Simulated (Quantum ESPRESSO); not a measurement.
**MgO (Periclase): functionals and potentials for phonons**

Aim: how far do the phonons of MgO (Periclase) hang on the functional and the potentials?

Main program and level: Quantum ESPRESSO 7.5; DFT LDA, scalar-relativistic, plane waves, PseudoDojo norm-conserving pseudopotentials.

The experiments to compare with:

For MgO, rocksalt (polycrystalline end member, 300 K), “Disentangling orbital and spin exchange interactions for Co2+ on a rocksalt lattice” (2018, arxiv:1807.05012) gives, by powder X-ray diffraction: lattice constant a (cubic cell parameter) 4.2118 ± 0.0001 Å [room-temperature value].

“Infrared Optical Properties of Ferropericlase (Mg1-xFexO): Experiment and Theory” (2007, arxiv:0704.2267) reports for MgO, rocksalt, by infrared reflectance, oscillator fit (wedged single crystal slab, 295 K): ε∞ (high-frequency dielectric constant) 2.95 ± 0.1; infrared mode (TO phonon at Gamma (T1u)) 396.5 cm⁻¹.

The database entry behind the starting cell differs from later determinations by our own check (about 0.1 % long), so it need not match the best structure at ambient conditions.

### Step 1. Set-up

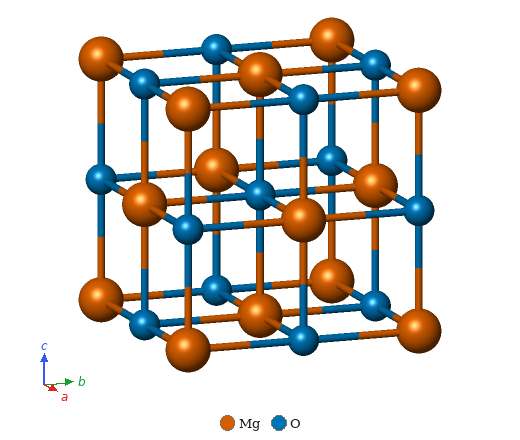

The starting structure, seen slightly off an axis (magnesium orange, oxygen blue). This picture shows the conventional cell, with its axes. Some periodic images of atoms are drawn too.

### Step 2. A first look

A cheap run with smearing and empty bands tells whether the crystal has a gap, which decides between fixed occupations and smearing later on.

The input, probe.in:

```
&control
   calculation = 'scf'
   prefix = 'x'
   outdir = './tmp'
   pseudo_dir = './pseudo'
   tprnfor = .true.
   tstress = .true.
   verbosity = 'high'
/
&system
   ibrav = 0
   nat = 2
   ntyp = 2
   ecutwfc = 84.0
   occupations = 'smearing'
   smearing = 'gaussian'
   degauss = 0.01
/
&electrons
   conv_thr = 1.0d-07
   mixing_beta = 0.7
   electron_maxstep = 100
/
ATOMIC_SPECIES
 Mg     24.3050  Mg.upf
 O      15.9990  O.upf
CELL_PARAMETERS angstrom
     0.000000000    2.108500000    2.108500000
     2.108500000    0.000000000    2.108500000
     2.108500000    2.108500000    0.000000000
ATOMIC_POSITIONS crystal
 Mg     0.000000000   0.000000000   0.000000000
 O      0.500000000   0.500000000   0.500000000
K_POINTS automatic
 8 8 8 0 0 0
```

The run is started by

```sh
$ OMP_NUM_THREADS=1 mpirun -n 4 pw.x -nk 4 -in probe.in > probe.out
```

The log of the run:

```text
[banners, grids, parts of the stress and lines that vanish by symmetry left out]
Program PWSCF v.7.5
     Message from routine setup:
     using ibrav=0 with symmetry is DISCOURAGED, use correct ibrav instead
[...]
kinetic-energy cutoff     =      84.0000  Ry
     charge density cutoff     =     336.0000  Ry
     scf convergence threshold =      1.0E-07
[...]
Exchange-correlation= SLA  PW   NOGX NOGC
                           (   1   4   0   0   0   0   0)
[...]
48 Sym. Ops., with inversion, found
[...]
(     0          1          0      )
                  (     0          0          1      )
[...]
( -0.0000000  1.0000000  0.0000000 )
                  ( -0.0000000  0.0000000  1.0000000 )
[...]
(     1          0         -1      )
                  (     0          0         -1      )
[...]
(  0.0000000 -1.0000000 -0.0000000 )
[...]
(    -1          1          0      )
                  (     0          1         -1      )
[...]
( -1.0000000  0.0000000 -0.0000000 )
                  ( -0.0000000  1.0000000 -0.0000000 )
[...]
number of k points=    29  Gaussian smearing, width (Ry)=  0.0100
[...]
End of self-consistent calculation
[...]
the Fermi energy is    10.1913 ev
!    total energy              =    -151.83405386 Ry
[...]
convergence has been achieved in   7 iterations
[...]
atom    1 type  1   force =    -0.00000000    0.00000000   -0.00000000
     atom    2 type  2   force =     0.00000000   -0.00000000    0.00000000
[...]
Total force =     0.000000     Total SCF correction =     0.000000
[...]
total   stress  (Ry/bohr**3)                   (kbar)     P=      -65.28
[...]
XML data file, charge density, pseudopotentials, collected wavefunctions

   JOB DONE.
```

Run time: 3 s. Hardware: 4 MPI ranks of Arm Neoverse V1, shared host.

This step gave:

```
volume per atom   : 9.374 Å³
pressure          : -6.528 GPa
gap on the k-mesh : 4.655 eV
```

A gap of 4.7 eV opens on this mesh, so the crystal is taken as an insulator; the start stands at -6.5 GPa.

### Step 3. Relaxing the cell and atoms

The relaxation runs at a cutoff a fifth above that of the response, since stress converges more slowly with the basis than frequencies do. Forces and stress are brought to rest with tight thresholds.

The input, relax.in:

```
&control
   calculation = 'vc-relax'
   prefix = 'x'
   outdir = './tmp'
   pseudo_dir = './pseudo'
   tprnfor = .true.
   tstress = .true.
   forc_conv_thr = 2.0d-05
   etot_conv_thr = 1.0d-07
   nstep = 40
/
&system
   ibrav = 0
   nat = 2
   ntyp = 2
   ecutwfc = 101
   occupations = 'fixed'
   nbnd = 10
/
&electrons
   conv_thr = 1.0d-11
   mixing_beta = 0.7
   electron_maxstep = 100
/
&ions
/
&cell
   press_conv_thr = 0.2
/
ATOMIC_SPECIES
 Mg     24.3050  Mg.upf
 O      15.9990  O.upf
CELL_PARAMETERS angstrom
     0.000000000    2.108500000    2.108500000
     2.108500000    0.000000000    2.108500000
     2.108500000    2.108500000    0.000000000
ATOMIC_POSITIONS crystal
 Mg     0.000000000   0.000000000   0.000000000
 O      0.500000000   0.500000000   0.500000000
K_POINTS automatic
 8 8 8 0 0 0
```

The run is started by

```sh
$ OMP_NUM_THREADS=1 mpirun -n 4 pw.x -nk 4 -in relax.in > relax.out
```

The log of the run:

```text
[banners, grids, parts of the stress and lines that vanish by symmetry left out]
[banner, memory and clock lines left out]
Program PWSCF v.7.5

[...]
kinetic-energy cutoff     =     101.0000  Ry
     charge density cutoff     =     404.0000  Ry
     scf convergence threshold =      1.0E-11
[...]
energy convergence thresh.=      1.0E-07
     force convergence thresh. =      2.0E-05
     press convergence thresh. =      2.0E-01
     Exchange-correlation= SLA  PW   NOGX NOGC
                           (   1   4   0   0   0   0   0)
[...]
48 Sym. Ops., with inversion, found
[...]
number of k points=    29
[...]
End of self-consistent calculation
[...]
highest occupied, lowest unoccupied level (ev):     7.6475   12.3031
!    total energy              =    -151.83410092 Ry
[...]
convergence has been achieved in  12 iterations
[...]
atom    1 type  1   force =     0.00000000    0.00000000   -0.00000000
     atom    2 type  2   force =    -0.00000000   -0.00000000    0.00000000
     Total force =     0.000000     Total SCF correction =     0.000000
[...]
total   stress  (Ry/bohr**3)                   (kbar)     P=      -64.34
[...]
number of bfgs steps    =   0
[...]
CELL_PARAMETERS (angstrom)
[...]
ATOMIC_POSITIONS (crystal)
Mg               0.0000000000       -0.0000000000        0.0000000000
O                0.5000000000        0.5000000000        0.5000000000
[...]
New effective cutoffs (rho, wfc):  411.79  103.22
[...]
End of self-consistent calculation
[...]
highest occupied, lowest unoccupied level (ev):     8.0589   13.0428
!    total energy              =    -151.83519926 Ry
[...]
convergence has been achieved in   7 iterations
[...]
atom    1 type  1   force =     0.00000000   -0.00000000   -0.00000000
     atom    2 type  2   force =     0.00000000    0.00000000   -0.00000000
     Total force =     0.000000     Total SCF correction =     0.000000
[...]
total   stress  (Ry/bohr**3)                   (kbar)     P=      -12.91
[...]
number of bfgs steps    =   1
[...]
CELL_PARAMETERS (angstrom)
[...]
ATOMIC_POSITIONS (crystal)
Mg               0.0000000000       -0.0000000000        0.0000000000
O                0.5000000000        0.5000000000        0.5000000000
[...]
New effective cutoffs (rho, wfc):  414.03  103.78
[...]
End of self-consistent calculation
[...]
highest occupied, lowest unoccupied level (ev):     8.1622   13.2291
!    total energy              =    -151.83524010 Ry
[...]
convergence has been achieved in   7 iterations
[...]
atom    1 type  1   force =     0.00000000   -0.00000000    0.00000000
     atom    2 type  2   force =     0.00000000    0.00000000    0.00000000
     Total force =     0.000000     Total SCF correction =     0.000000
[...]
total   stress  (Ry/bohr**3)                   (kbar)     P=        0.86
[...]
number of bfgs steps    =   2
[...]
CELL_PARAMETERS (angstrom)
[...]
ATOMIC_POSITIONS (crystal)
[...]
New effective cutoffs (rho, wfc):  413.89  103.74
[...]
End of self-consistent calculation
[...]
highest occupied, lowest unoccupied level (ev):     8.1558   13.2174
!    total energy              =    -151.83524027 Ry
[...]
convergence has been achieved in   5 iterations
[...]
atom    1 type  1   force =     0.00000000   -0.00000000    0.00000000
     atom    2 type  2   force =    -0.00000000   -0.00000000    0.00000000
     Total force =     0.000000     Total SCF correction =     0.000000
[...]
total   stress  (Ry/bohr**3)                   (kbar)     P=       -0.01
[...]
number of bfgs steps    =   3
[...]
small trust_radius: resetting bfgs history
[...]
CELL_PARAMETERS (angstrom)
[...]
ATOMIC_POSITIONS (crystal)
[...]
New effective cutoffs (rho, wfc):  413.89  103.74
[...]
End of self-consistent calculation
[...]
highest occupied, lowest unoccupied level (ev):     8.1558   13.2176
!    total energy              =    -151.83524027 Ry
[...]
convergence has been achieved in   1 iterations
[...]
atom    1 type  1   force =     0.00000000   -0.00000000   -0.00000000
     atom    2 type  2   force =     0.00000000    0.00000000    0.00000000
     Total force =     0.000000     Total SCF correction =     0.000000
[...]
total   stress  (Ry/bohr**3)                   (kbar)     P=        0.00
[...]
bfgs converged in   5 scf cycles and   4 bfgs steps
[...]
End of BFGS Geometry Optimization
     Final enthalpy           =    -151.8352402744 Ry
     File ./tmp/x.bfgs deleted, as requested
[...]
CELL_PARAMETERS (angstrom)
[...]
ATOMIC_POSITIONS (crystal)
Mg               0.0000000000        0.0000000000       -0.0000000000
O                0.5000000000        0.5000000000        0.5000000000
[...]
Final scf calculation at the relaxed structure.
[...]
kinetic-energy cutoff     =     101.0000  Ry
     charge density cutoff     =     404.0000  Ry
     scf convergence threshold =      1.0E-13
[...]
press convergence thresh. =      2.0E-01
     Exchange-correlation= SLA  PW   NOGX NOGC
                           (   1   4   0   0   0   0   0)
[...]
48 Sym. Ops., with inversion, found
[...]
number of k points=    29
[...]
End of self-consistent calculation
[...]
highest occupied, lowest unoccupied level (ev):     8.1558   13.2176
!    total energy              =    -151.83523738 Ry
[...]
convergence has been achieved in  12 iterations
[...]
atom    1 type  1   force =    -0.00000000    0.00000000   -0.00000000
     atom    2 type  2   force =    -0.00000000   -0.00000000    0.00000000
     Total force =     0.000000     Total SCF correction =     0.000000
[...]
total   stress  (Ry/bohr**3)                   (kbar)     P=       -0.04
[...]
XML data file, charge density, pseudopotentials, collected wavefunctions
```

Elapsed: 16 s, on 4 MPI ranks; 64 s of CPU time.

The steps of the relaxation:

```csv
step,energy less that of the first step (eV),largest force (eV/Å),pressure (GPa),volume (Å³)
1,0.0000,0.0000,-6.43,18.75
2,-0.0149,0.0000,-1.29,18.14
3,-0.0155,0.0000,0.09,17.99
4,-0.0155,0.0000,0.00,18.00
5,-0.0155,0.0000,0.00,18.00
6,-0.0155,0.0000,0.00,18.00
```

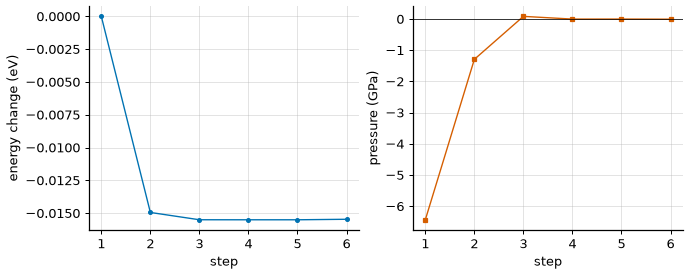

Energy and pressure along the relaxation.

| conventional cell, symmetrised | before | after | change |
| --- | --- | --- | --- |
| a (Å) | 4.217 | 4.160 | -1.3 % |
| b (Å) | 4.217 | 4.160 | -1.3 % |
| c (Å) | 4.217 | 4.160 | -1.3 % |
| volume (Å³/atom) | 9.37 | 9.00 | -4.0 % |

The relaxed structure:

```
CELL_PARAMETERS angstrom
0.00000 2.08016 2.08016
2.08016 0.00000 2.08016
2.08016 2.08016 0.00000
ATOMIC_POSITIONS crystal
Mg 0.00000 0.00000 0.00000
O 0.50000 0.50000 0.50000
```

The last row of the table of steps is pw.x's closing run on a basis chosen anew for the final cell, so its energy can jump.

Read from the output:

* volume per atom: 9.001 Å³
* pressure: -0.004 GPa
* gap on the k-mesh: 5.062 eV

The volume changes by -4.0 % from the cell with which this run began.

### Step 4. Ground state

Perturbation theory inherits every error of the wavefunctions, so the threshold is set near the limit of the arithmetic. With a gap, occupations are fixed, which also allows the response to an electric field.

The input, scf.in:

```
&control
   calculation = 'scf'
   prefix = 'x'
   outdir = './tmp'
   pseudo_dir = './pseudo'
   tprnfor = .true.
   tstress = .true.
/
&system
   ibrav = 0
   nat = 2
   ntyp = 2
   ecutwfc = 84.0
   occupations = 'fixed'
   nbnd = 10
/
&electrons
   conv_thr = 1.0d-12
   mixing_beta = 0.7
   electron_maxstep = 100
/
ATOMIC_SPECIES
 Mg     24.3050  Mg.upf
 O      15.9990  O.upf
CELL_PARAMETERS angstrom
     0.000000000    2.080161141    2.080161141
     2.080161141    0.000000000    2.080161141
     2.080161141    2.080161141    0.000000000
ATOMIC_POSITIONS crystal
 Mg     0.000000000   0.000000000   0.000000000
 O      0.500000000   0.500000000   0.500000000
K_POINTS automatic
 8 8 8 0 0 0
```

The run is started by

```sh
$ OMP_NUM_THREADS=1 mpirun -n 4 pw.x -nk 4 -in scf.in > scf.out
```

The log of the run:

```text
[banners, grids, parts of the stress and lines that vanish by symmetry left out]
[banner, memory and clock lines left out]
Program PWSCF v.7.5

[...]
kinetic-energy cutoff     =      84.0000  Ry
     charge density cutoff     =     336.0000  Ry
     scf convergence threshold =      1.0E-12
[...]
Exchange-correlation= SLA  PW   NOGX NOGC
                           (   1   4   0   0   0   0   0)
[...]
48 Sym. Ops., with inversion, found
[...]
number of k points=    29
[...]
End of self-consistent calculation
[...]
highest occupied, lowest unoccupied level (ev):     8.1559   13.2176
!    total energy              =    -151.83519053 Ry
[...]
convergence has been achieved in  13 iterations
[...]
atom    1 type  1   force =    -0.00000000    0.00000000    0.00000000
     atom    2 type  2   force =     0.00000000   -0.00000000   -0.00000000
     Total force =     0.000000     Total SCF correction =     0.000000
[...]
total   stress  (Ry/bohr**3)                   (kbar)     P=       -0.65
[...]
XML data file, charge density, pseudopotentials, collected wavefunctions
```

The job ended after 4 s (4 MPI ranks).

Read from the output:

| Property | Result |
| --- | --- |
| pressure | -0.065 GPa |

The cell stands at -0.065 GPa, close enough for phonons.

[end of part 1 of 4]

[Host names and launcher messages were left out of these logs when they were recorded.]

[Logs are printed without paths, hosts, clocks, repeated set-up lines and the standing remarks that a program may print on its own settings, such as how far it seeks lower states.]

[Hosts, paths, dates, database ids (printed as entryN), source tags and the programs' standing remarks are cut or masked in the printed files.]
